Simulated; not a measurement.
# Magnetic transition of KCoF₃ from computed couplings

KCoF₃ (space group Pm3̄m, No. 221); a = 4.071 Å. Exchange couplings were computed with PBE+U (a plane-wave cutoff of 420 eV and 3 × 6 × 6 k-points for the magnetic cell of 10 atoms), with U = 3.5 eV on Co d, in the antiferromagnetic state. A classical Heisenberg model with these couplings (pairs out to 4.1 Å, 768 spins in a periodic cell) was then sampled by Monte Carlo. The order parameter is 1 when all spins follow the pattern of the state that the couplings come from.

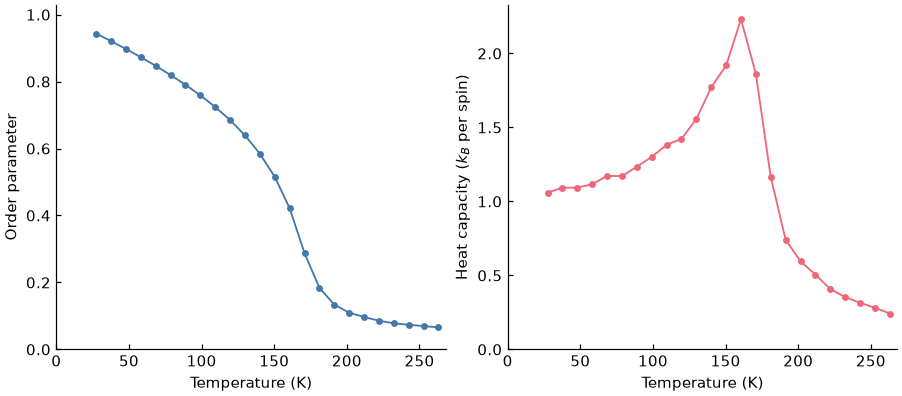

The heat capacity is highest at 161 K, and the order parameter falls through one half at 152 K. Mean-field theory with the same couplings gives 229 K, 42 % more: it leaves out fluctuations, and the small cell moves the peak down by a few per cent too. The heat capacity tends to about 1 k_B per spin at low temperature, as it must for classical spins; real, quantum spins freeze out and it goes to zero. The measured Néel temperature is about 117 K (PMC9892507); the peak computed here lies 37 % above it.

Run time: 9 min on 4 threads of AMD EPYC 9R14 (Zen 4), shared host (SCF, exchange couplings and bands, from a saved state, PBE+U, spin-polarised, KCoF3, 10 atoms, k-mesh 3×6×6, cutoff 420 eV). The earlier runs whose files it reads are not counted.
